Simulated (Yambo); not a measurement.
# BN: absorption with the interaction of electron and hole

BN (space group P6₃mc, No. 186), with a = 2.536 Å and c = 4.199 Å. Yambo solved the Bethe–Salpeter equation on PBE bands, whose empty ones were raised by 1.75 eV, with 3 filled and 3 empty bands. The dashed curve leaves the interaction of electron and hole out. All lines were widened by a Gaussian of 0.48 eV.

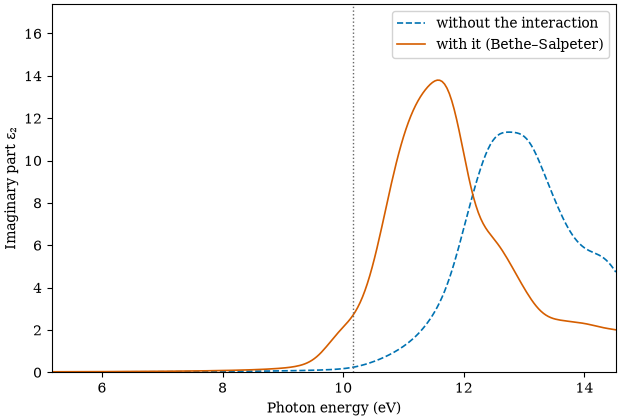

The dotted line marks the smallest vertical gap on the mesh, 10.17 eV. The run's lowest bright exciton lies at 9.94 eV, 0.23 eV below that gap: an electron and a hole bound to each other. The wide lines of the plot merge it with its neighbours. The interaction adds strength to the first part of the spectrum. The tallest peak lies at 11.6 eV with the interaction and at 12.8 eV without.

On a mesh of 15 × 15 × 10 k-points a binding energy isn't settled, but the trend is clear. All energies rest on the gap that was put in, which can be off by over 1 eV. Only the bands nearest the gap take part, so both curves lack strength, most of all at high energy. BN forms this wurtzite structure only under pressure.

Values given without a source come from calculations.

The run (Yambo, BSE, from stored screening, PBE, BN, 4 atoms, k-mesh 15×15×10, cutoff 72 Ry, 3 empty bands) took 7.1 min on 4 MPI ranks of Arm Neoverse V1, shared host. The earlier runs whose files it reads are not counted.
